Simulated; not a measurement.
# Magnetic state of Na4IrO4 from several starts, part 2 of 2

Wanted: the moments of Na4IrO4 and the energy of each order that was tried.

Plane-wave spin-polarised DFT; first run at PBEsol with U = 2 eV on Ir d; each input names its own settings.

So far, largest site moment (μB): step 2 (run 1 (ferro +)) 1.16; step 3 (order 2, typed as antiferro q=(0,1/2,0) +−) 1.15.

## 4. Order 3, typed as antiferro q=(1/2,1/2,1/2) +−

Level of this step: PBEsol with U = 2 eV on Ir d; plane-wave spin-polarised DFT, collinear, default PAW files, self-consistent single point.

The density is converged from the given moments; the state reached depends on that start.

The shells start from the occupation matrices of the lowest run so far, in the hope that the orders share one orbital state.

The cell is doubled to 18 atoms to hold this order.

This run holds the same structure in another cell (a 5.602 → 11.205 Å, b 11.205 → 4.725 Å, c 5.602 → 7.184 Å, α 100.2 → 90.0°, β 100.2 → 50.1°, γ 130.1 → 65.1°).

input.yaml reads:

```yaml
crystal:
  lattice:
    - [-7.184, 7.184, 4.7249]
    - [0.0, 0.0, 4.7249]
    - [0.0, 7.184, 0.0]
  atoms:
    - { symbol: Na, position: [0.80382655, 0.19617345, 0.78646716] }
    - { symbol: Na, position: [0.30382655, 0.19617345, 0.78646716] }
    - { symbol: Na, position: [0.69617345, 0.80382655, 0.21353284] }
    - { symbol: Na, position: [0.19617345, 0.80382655, 0.21353284] }
    - { symbol: Na, position: [0.59029371, 0.40970629, 0.60587974] }
    - { symbol: Na, position: [0.09029371, 0.40970629, 0.60587974] }
    - { symbol: Na, position: [0.90970629, 0.59029371, 0.39412026] }
    - { symbol: Na, position: [0.40970629, 0.59029371, 0.39412026] }
    - { symbol: Ir, position: [0.0, 0.0, 0.0], spin: 1.0 }
    - { symbol: Ir, position: [0.5, 0.0, 0.0], spin: -1.0 }
    - { symbol: O, position: [0.914199005, 0.08580099, 0.34349272] }
    - { symbol: O, position: [0.414199005, 0.08580099, 0.34349272] }
    - { symbol: O, position: [0.585801, 0.914199, 0.65650728] }
    - { symbol: O, position: [0.085801, 0.914199, 0.65650728] }
    - { symbol: O, position: [0.257691725, 0.74230828, 0.82810927] }
    - { symbol: O, position: [0.757691725, 0.74230828, 0.82810927] }
    - { symbol: O, position: [0.242308275, 0.25769172, 0.17189073] }
    - { symbol: O, position: [0.742308275, 0.25769172, 0.17189073] }
magnetization:
  spin_polarized: true
kpoints:
  mp_grid: { grid: [4, 8, 8] }
hamiltonian:
  xc: pbesol
  hubbard:
    occupation_matrices:
      a4_more:
        matrix:
          - [0.8651, -0.0003, -0.0001, 0.0, 0.0]
          - [-0.0003, 0.9968, 0.0, 0.0004, 0.0001]
          - [-0.0001, 0.0, 0.9969, 0.0001, 0.0004]
          - [0.0, 0.0004, 0.0001, 0.678, 0.2327]
          - [0.0, 0.0001, 0.0004, 0.2327, 0.8172]
      a4_less:
        matrix:
          - [0.8406, -0.0022, -0.001, 0.0, 0.0]
          - [-0.0022, 0.4861, 0.0002, 0.0002, -0.0004]
          - [-0.001, 0.0002, 0.4861, -0.0012, -0.0005]
          - [0.0, 0.0002, -0.0012, 0.4703, -0.0122]
          - [0.0, -0.0004, -0.0005, -0.0122, 0.4592]
    sites:
      - { site: 8, l: d, u_eff: 2.0, starting_ns: [{ spin: up, occupation_matrix: a4_more }, { spin: down, occupation_matrix: a4_less }] }
      - { site: 9, l: d, u_eff: 2.0, starting_ns: [{ spin: up, occupation_matrix: a4_less }, { spin: down, occupation_matrix: a4_more }] }
scf:
  occupations: { method: fermi_dirac, width: 0.05 }
  lower_state_search: "off"
checkpoint:
  write: ground.run
  compress: false
  write_wavefunctions: false
  write_every: 100000
```

Launch:

```
> dft run input.yaml --threads 8 --pin off --max-ram 16384MiB --backend cpu --events-out ev --progress --plain --runs-dir out
```

Numbers of over 12 decimals in the logs are rounded to 6 here.

Output:

```text
[...]
Free energy (F): -39890.943624 eV
[...]
Internal energy: -39890.943504 eV  (E = F + TS)
E sigma→0 (E₀):  -39890.943564 eV
Entropy (-TS):   -0.000121 eV (-0.007 meV/atom)
Fermi energy:    6.519583 eV
[...]
--- Specified on-site occupations, and those of the state reported ---
  electrons in the specified blocks: 14.1926 specified, 14.1961 found
[...]
Occupation matrices written to <dir>
[key lines of the parts left out:]
SCF converged after 12 iterations
Magnetization: 0.0000 μB (77.0000 up, 77.0000 down)
```

Run time: 2 min. Hardware: 8 threads of Arm Neoverse N1, shared host; peak memory 4.8 GiB.

Site moment by atom:

```
atom  site moment (μB)
 Na1              0.00
 Na2              0.00
 Na3              0.00
 Na4              0.00
 Na5              0.00
 Na6              0.00
 Na7              0.00
 Na8              0.00
 Ir9              1.14
Ir10             -1.14
 O11              0.26
 O12             -0.26
 O13             -0.26
 O14              0.26
 O15              0.26
 O16             -0.26
 O17             -0.26
 O18              0.26
```

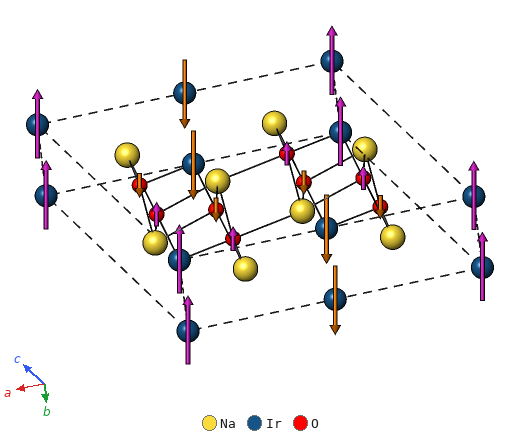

Site moment as arrows, the longest 1.14 μB. Up and down stand for the sign. Arrows give size and sign along the axis of quantisation, drawn up and down the page. Each arrow also spans its atom, so small moments look longer than they are. The two directions have two colours. Bonds to atoms that aren't drawn are left out. Some periodic images of atoms are drawn too.

The run ends antiferromagnetic, with moments up to 1.14 μB, 1.81 meV an atom below the first run in free energy.

## 5. Run 4 (antiferro q=(0,0,1/2) +−)

To compare like with like, the orbital state of the lowest run so far is carried over.

This order needs a doubled cell of 18 atoms.

This run holds the same structure in another cell (a 11.205 → 5.602 Å, b 4.725 → 5.602 Å, c 7.184 → 11.205 Å, α 90.0 → 100.2°, β 50.1 → 100.2°, γ 65.1 → 130.1°).

input.yaml reads:

```yaml
crystal:
  lattice:
    - [-3.592, 3.592, 2.36245]
    - [3.592, -3.592, 2.36245]
    - [7.184, 7.184, -4.7249]
  atoms:
    - { symbol: Na, position: [0.59029371, 0.19617345, 0.39323358] }
    - { symbol: Na, position: [0.59029371, 0.19617345, 0.89323358] }
    - { symbol: Na, position: [0.40970629, 0.80382655, 0.10676642] }
    - { symbol: Na, position: [0.40970629, 0.80382655, 0.60676642] }
    - { symbol: Na, position: [0.19617345, 0.40970629, 0.30293987] }
    - { symbol: Na, position: [0.19617345, 0.40970629, 0.80293987] }
    - { symbol: Na, position: [0.80382655, 0.59029371, 0.19706013] }
    - { symbol: Na, position: [0.80382655, 0.59029371, 0.69706013] }
    - { symbol: Ir, position: [0.0, 0.0, 0.0], spin: 1.0 }
    - { symbol: Ir, position: [0.0, 0.0, 0.5], spin: -1.0 }
    - { symbol: O, position: [0.25769172, 0.08580099, 0.17174636] }
    - { symbol: O, position: [0.25769172, 0.08580099, 0.67174636] }
    - { symbol: O, position: [0.74230828, 0.914199, 0.32825364] }
    - { symbol: O, position: [0.74230828, 0.914199, 0.82825364] }
    - { symbol: O, position: [0.085801, 0.74230828, 0.414054635] }
    - { symbol: O, position: [0.085801, 0.74230828, 0.914054635] }
    - { symbol: O, position: [0.914199, 0.25769172, 0.085945365] }
    - { symbol: O, position: [0.914199, 0.25769172, 0.585945365] }
magnetization:
  spin_polarized: true
kpoints:
  mp_grid: { grid: [8, 8, 4] }
hamiltonian:
  xc: pbesol
  hubbard:
    occupation_matrices:
      a4_more:
        matrix:
          - [0.8634, 0.0, 0.0, 0.0, 0.0]
          - [0.0, 0.9966, 0.0, 0.0, 0.0]
          - [0.0, 0.0, 0.9966, 0.0, 0.0]
          - [0.0, 0.0, 0.0, 0.6764, 0.2317]
          - [0.0, 0.0, 0.0, 0.2317, 0.8158]
      a4_less:
        matrix:
          - [0.8422, 0.0, 0.0, 0.0, 0.0]
          - [0.0, 0.489, 0.0, 0.0, 0.0]
          - [0.0, 0.0, 0.489, 0.0, 0.0]
          - [0.0, 0.0, 0.0, 0.4699, -0.0121]
          - [0.0, 0.0, 0.0, -0.0121, 0.4592]
    sites:
      - { site: 8, l: d, u_eff: 2.0, starting_ns: [{ spin: up, occupation_matrix: a4_more }, { spin: down, occupation_matrix: a4_less }] }
      - { site: 9, l: d, u_eff: 2.0, starting_ns: [{ spin: up, occupation_matrix: a4_less }, { spin: down, occupation_matrix: a4_more }] }
scf:
  occupations: { method: fermi_dirac, width: 0.05 }
  lower_state_search: "off"
checkpoint:
  write: ground.run
  compress: false
  write_wavefunctions: false
  write_every: 100000
```

Output:

```text
[...]
Crystal: 18 atoms, lattice volume = 243.851 Å³
Basis set: ecut = 420 eV, 4783 PW (Γ)
Bands: 96, of which v1, the nominal top of the filled ones, is band 77 counted from 1 (76 counted from 0)
Symmetry: 4 space group operations
[...]
k-points: 78 of 256
[...]
Starting moments: Σ|m| = 2 μB on 2 of 18 sites
[...]
Free energy (F): -39890.927647 eV
[...]
Internal energy: -39890.927489 eV  (E = F + TS)
E sigma→0 (E₀):  -39890.927568 eV
Entropy (-TS):   -0.000158 eV (-0.009 meV/atom)
Fermi energy:    6.517377 eV
[...]
--- Specified on-site occupations, and those of the state reported ---
  electrons in the specified blocks: 14.1962 specified, 14.1923 found
[...]
Occupation matrices written to <dir>
[key lines of the parts left out:]
SCF converged after 14 iterations
Magnetization: -0.0000 μB (77.0000 up, 77.0000 down)
```

The job ended after 70 s (8 threads; peak memory 3.5 GiB; 9.2 min of CPU time).

The run ends antiferromagnetic, with moments up to 1.15 μB, 0.926 meV an atom below the first run in free energy.

## 6. Start 5: antiferro q=(0,1/2,0) +−

An open shell under U can end in several orbital states, so this order is run again from the occupation matrices of the lowest run so far.

input.yaml, the sections that differ from step 5:

```yaml
crystal:
  lattice:
    - [-3.592, 3.592, 2.36245]
    - [7.184, -7.184, 4.7249]
    - [3.592, 3.592, -2.36245]
  atoms:
    - { symbol: Na, position: [0.59029371, 0.098086725, 0.78646716] }
    - { symbol: Na, position: [0.59029371, 0.598086725, 0.78646716] }
    - { symbol: Na, position: [0.40970629, 0.401913275, 0.21353284] }
    - { symbol: Na, position: [0.40970629, 0.901913275, 0.21353284] }
    - { symbol: Na, position: [0.19617345, 0.204853145, 0.60587974] }
    - { symbol: Na, position: [0.19617345, 0.704853145, 0.60587974] }
    - { symbol: Na, position: [0.80382655, 0.295146855, 0.39412026] }
    - { symbol: Na, position: [0.80382655, 0.795146855, 0.39412026] }
    - { symbol: Ir, position: [0.0, 0.0, 0.0], spin: 1.0 }
    - { symbol: Ir, position: [0.0, 0.5, 0.0], spin: -1.0 }
    - { symbol: O, position: [0.25769172, 0.042900495, 0.34349272] }
    - { symbol: O, position: [0.25769172, 0.542900495, 0.34349272] }
    - { symbol: O, position: [0.74230828, 0.4570995, 0.65650728] }
    - { symbol: O, position: [0.74230828, 0.9570995, 0.65650728] }
    - { symbol: O, position: [0.085801, 0.37115414, 0.82810927] }
    - { symbol: O, position: [0.085801, 0.87115414, 0.82810927] }
    - { symbol: O, position: [0.914199, 0.12884586, 0.17189073] }
    - { symbol: O, position: [0.914199, 0.62884586, 0.17189073] }
kpoints:
  mp_grid: { grid: [8, 4, 8] }
# magnetization, hamiltonian, scf, checkpoint: as in step 5
```

Output:

```text
[...]
Crystal: 18 atoms, lattice volume = 243.851 Å³
Basis set: ecut = 420 eV, 4795 PW (Γ)
Bands: 96, of which v1, the nominal top of the filled ones, is band 77 counted from 1 (76 counted from 0)
Symmetry: 2 space group operations
[...]
k-points: 132 of 256
[...]
Starting moments: Σ|m| = 2 μB on 2 of 18 sites
[...]
Free energy (F): -39890.931574 eV
[...]
Internal energy: -39890.931421 eV  (E = F + TS)
E sigma→0 (E₀):  -39890.931498 eV
Entropy (-TS):   -0.000154 eV (-0.009 meV/atom)
Fermi energy:    6.515276 eV
[...]
--- Specified on-site occupations, and those of the state reported ---
  electrons in the specified blocks: 14.1962 specified, 14.1925 found
[...]
Occupation matrices written to <dir>
[key lines of the parts left out:]
SCF converged after 14 iterations
Magnetization: 0.0000 μB (77.0000 up, 77.0000 down)
```

Wall time 2 min (8 threads); peak memory 4.8 GiB; 16 min of CPU time.

The run ends antiferromagnetic, with moments up to 1.15 μB, 1.14 meV an atom below the first run in free energy.

It ends on the same state as the earlier run of this order.

## 7. Order 6, typed as ferro +

An open shell under U can end in several orbital states, so this order is run again from the occupation matrices of the lowest run so far.

input.yaml reads:

```yaml
crystal:
  lattice:
    - [-3.592, 3.592, 2.36245]
    - [3.592, -3.592, 2.36245]
    - [3.592, 3.592, -2.36245]
  atoms:
    - { symbol: Na, position: [0.59029371, 0.19617345, 0.78646716] }
    - { symbol: Na, position: [0.40970629, 0.80382655, 0.21353284] }
    - { symbol: Na, position: [0.19617345, 0.40970629, 0.60587974] }
    - { symbol: Na, position: [0.80382655, 0.59029371, 0.39412026] }
    - { symbol: Ir, position: [0.0, 0.0, 0.0], spin: 1.0 }
    - { symbol: O, position: [0.25769172, 0.08580099, 0.34349272] }
    - { symbol: O, position: [0.74230828, 0.914199, 0.65650728] }
    - { symbol: O, position: [0.085801, 0.74230828, 0.82810927] }
    - { symbol: O, position: [0.914199, 0.25769172, 0.17189073] }
magnetization:
  spin_polarized: true
kpoints:
  mp_grid: { grid: [8, 8, 8] }
hamiltonian:
  xc: pbesol
  hubbard:
    occupation_matrices:
      a4_more:
        matrix:
          - [0.8634, 0.0, 0.0, 0.0, 0.0]
          - [0.0, 0.9966, 0.0, 0.0, 0.0]
          - [0.0, 0.0, 0.9966, 0.0, 0.0]
          - [0.0, 0.0, 0.0, 0.6764, 0.2317]
          - [0.0, 0.0, 0.0, 0.2317, 0.8158]
      a4_less:
        matrix:
          - [0.8422, 0.0, 0.0, 0.0, 0.0]
          - [0.0, 0.489, 0.0, 0.0, 0.0]
          - [0.0, 0.0, 0.489, 0.0, 0.0]
          - [0.0, 0.0, 0.0, 0.4699, -0.0121]
          - [0.0, 0.0, 0.0, -0.0121, 0.4592]
    sites:
      - { site: 4, l: d, u_eff: 2.0, starting_ns: [{ spin: up, occupation_matrix: a4_more }, { spin: down, occupation_matrix: a4_less }] }
scf:
  occupations: { method: fermi_dirac, width: 0.05 }
  lower_state_search: "off"
checkpoint:
  write: ground.run
  compress: false
  write_wavefunctions: false
  write_every: 100000
```

Output:

```text
[...]
Crystal: 9 atoms, lattice volume = 121.926 Å³
Basis set: ecut = 420 eV, 2399 PW (Γ)
Bands: 48, of which v1, the nominal top of the filled ones, is band 39 counted from 1 (38 counted from 0)
Symmetry: 8 space group operations
[...]
k-points: 78 of 512
[...]
Starting moments: Σ|m| = 1 μB on 1 of 9 sites
[...]
Free energy (F): -19945.455485 eV
[...]
Internal energy: -19945.455361 eV  (E = F + TS)
E sigma→0 (E₀):  -19945.455423 eV
Entropy (-TS):   -0.000125 eV (-0.014 meV/atom)
Fermi energy:    6.515577 eV
[...]
--- Specified on-site occupations, and those of the state reported ---
  electrons in the specified blocks: 7.0981 specified, 7.0941 found
[...]
Occupation matrices written to <dir>
[key lines of the parts left out:]
SCF converged after 12 iterations
Magnetization: 2.9997 μB (39.9999 up, 37.0001 down)
```

Elapsed: 16 s, on 8 threads; peak memory 1.1 GiB.

The run ends ferromagnetic, with moments up to 1.16 μB.

It ends on the same state as the earlier run of this order.

## 8. The states side by side

Lowest of the starts tried; no proof of the ground state. Ranking, by row:

```csv
typed order,final state,order kept,energy over the lowest (meV an atom),energy (meV a magnetic atom),largest moment (μB),net moment (μB a cell),atoms
"antiferro q=(1/2,1/2,1/2) +-",antiferromagnetic,yes,0,0,1.144,0,18
"antiferro q=(0,1/2,0) +-",antiferromagnetic,yes,0.669,6.025,1.154,0,18
"antiferro q=(0,0,1/2) +-",antiferromagnetic,yes,0.888,7.989,1.152,0,18
ferro +,ferromagnetic,yes,1.814,16.33,1.161,3,9
```

## 9. Outcome

```json
{"lowest state found": "antiferromagnetic (typed antiferro q=(1/2,1/2,1/2) +−)", "largest site moment in that state": "1.14 μB", "net moment a cell in that state": "0 μB", "next state": "antiferromagnetic, 6.02 meV a magnetic atom higher"}
```

Of the runs that finished, the antiferromagnetic state from the start «antiferro q=(1/2,1/2,1/2) +−» lies lowest, with moments up to 1.14 μB, 6.0 meV a magnetic atom below the next, another antiferromagnetic state. The moments on Ir change by no more than 2 % between the orders, so they keep their size.

To bear in mind: Only 4 distinct end states were reached, which is no proof of the ground state: further patterns and wavevectors are not in the ranking. The cell is a database entry; whether it is the phase that this substance takes at low temperature was not checked, so the results belong to this structure alone. The self-consistent state leaves out spin–orbit coupling, though moments sit on 4d or 5d atoms. The program's own search for lower states was off in the run that this rests on.

[Logs and program files are shortened in this print: banners, set-up blocks, solver, clock and traceback lines can be left out without a mark of their own.]

[Logs are printed without paths, hosts, clocks, repeated set-up lines and the standing remarks that a program may print on its own settings, such as how far it seeks lower states.]

[Hosts, paths, dates, database ids (printed as entryN), source tags and the programs' standing remarks are cut or masked in the printed files.]

[Where a cell is said to come from a database of computed structures, the database is the Materials Project.]
